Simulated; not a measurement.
# Structure of ZnF₂

ZnF₂, tetragonal, space group P4₂/mnm (No. 136), with a = 4.705 Å and c = 3.128 Å. Cell and atoms were relaxed with r²SCAN.

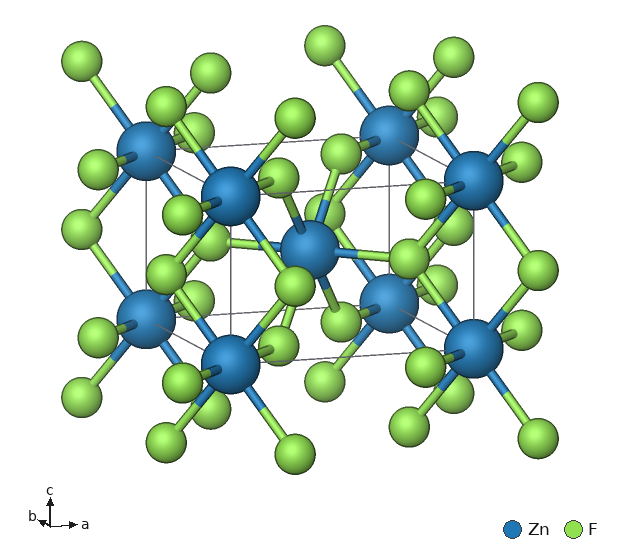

Thin lines mark the conventional cell. Atoms beyond the cell are drawn where they complete the neighbours of those inside.

## Questions

1. How many F atoms surround each Zn, and how are they arranged?
2. And seen from F: to which atoms is it bound?
3. Which formula do these two numbers give?

## Answers

1. Six F, at the corners of a distorted octahedron, 2.02–2.04 Å away.
2. To three Zn.
3. Each Zn has 6 bonds to F and each F has 3 to Zn, so there are 6/3 = 2 F for each Zn: ZnF₂.

The run (cell relaxation, r2SCAN, ZnF2, 6 atoms, k-mesh 6×6×9, cutoff 500 eV) took 12 s on 4 threads of Arm Neoverse V2, shared host.
